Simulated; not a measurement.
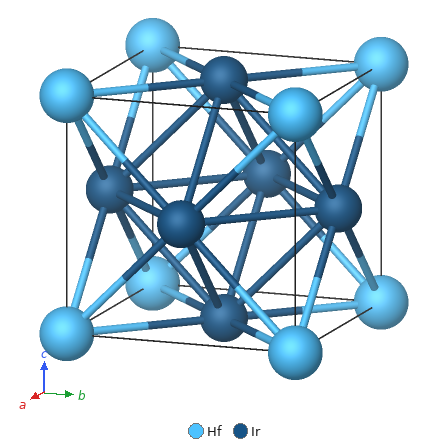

System: HfIr₃, space group Pm-3m (No. 221). The picture shows the conventional cell.

The given structure:
```cif
data_structure
_symmetry_space_group_name_H-M 'P 1'
_symmetry_Int_Tables_number 1
_cell_length_a 3.9260
_cell_length_b 3.9260
_cell_length_c 3.9260
_cell_angle_alpha 90.000
_cell_angle_beta 90.000
_cell_angle_gamma 90.000
_cell_volume 60.51
loop_
_atom_site_label
_atom_site_type_symbol
_atom_site_fract_x
_atom_site_fract_y
_atom_site_fract_z
_atom_site_occupancy
Hf1 Hf 0.00000 0.00000 0.00000 1
Ir1 Ir 0.00000 0.50000 0.50000 1
Ir2 Ir 0.50000 0.00000 0.50000 1
Ir3 Ir 0.50000 0.50000 0.00000 1
```

One of the inputs:
```
crystal:
  lattice:
    - [3.9520007577, 0.0, 0.0]
    - [0.0, 3.9520007577, 0.0]
    - [0.0, 0.0, 3.9520007577]
  atoms:
    - { symbol: Hf, position: [0.0, 0.0, 0.0] }
    - { symbol: Ir, position: [0.0, 0.5, 0.5] }
    - { symbol: Ir, position: [0.5, 0.0, 0.5] }
    - { symbol: Ir, position: [0.5, 0.5, 0.0] }
kpoints:
  mp_grid: { grid: [11, 11, 11] }
scf:
  occupations: { method: fermi_dirac, width: 0.05 }
hamiltonian:
  xc: lda
  pseudopotentials: { kind: all_electron, datasets: crystal }
output:
  forces: true
  stress: true
  eigenvalues: true
  efg: { contact_densities: true }
```

Launched with:
```bash
dft run input.yaml --threads 1 --pin off --max-ram 4096MiB --backend cpu --events-out ev --progress --plain --runs-dir out
```

Calculation: periodic Kohn-Sham DFT of a crystal at fixed atoms, scaled to the stated factor times the given cell; pressure positive in compression. Level: LDA.

- method: all-electron PAW
- relativity: scalar
- k mesh: 11×11×11
- occupations: Fermi–Dirac
- smearing width: 0.05 eV
- nucleus: Gaussian

V(given) is 15.13 Å³/atom.

Predict the pressure and largest field gradient Vzz against V/V(given). The V/V(given) takes the values 0.96, 0.99, 1.02, 1.06.

The pressure falls from 6.9 GPa at V/V(given) 0.96 to −21.0 GPa at 1.06, and changes sign near 0.98. The largest field gradient Vzz rises from −2.029 1e21 V/m² at V/V(given) 0.96 to 0.335 1e21 V/m² at 1.06.

| V/V(given) | pressure (GPa) | largest field gradient Vzz (1e21 V/m²) |
| --- | --- | --- |
| 0.96 | 6.9 | −2.029 |
| 0.99 | −3.2 | −1.206 |
| 1.02 | −11.8 | −0.501 |
| 1.06 | −21.0 | 0.335 |

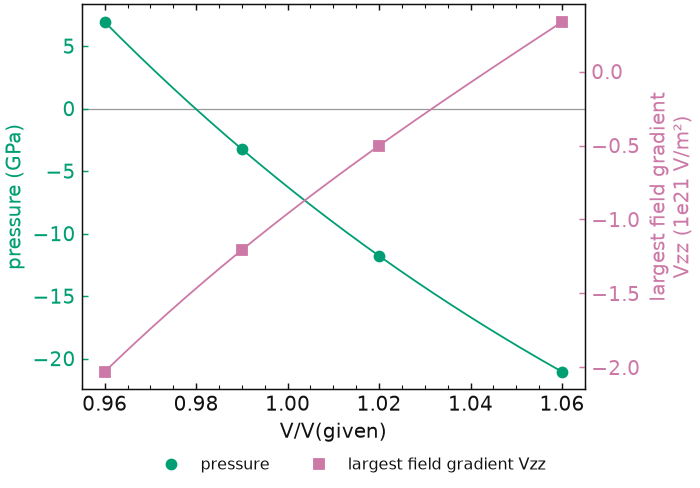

Caveats: field gradient without spin-orbit coupling on heavy atoms; no gap: field gradients move with the k mesh; no spin-orbit coupling on heavy atoms.

Run times: 4 timed runs behind this (inputs of 4 atoms) needed 49 to 55 s of wall time each, on one thread of Arm Neoverse V2. The hosts were shared, so the times are rough. The program was a development build.
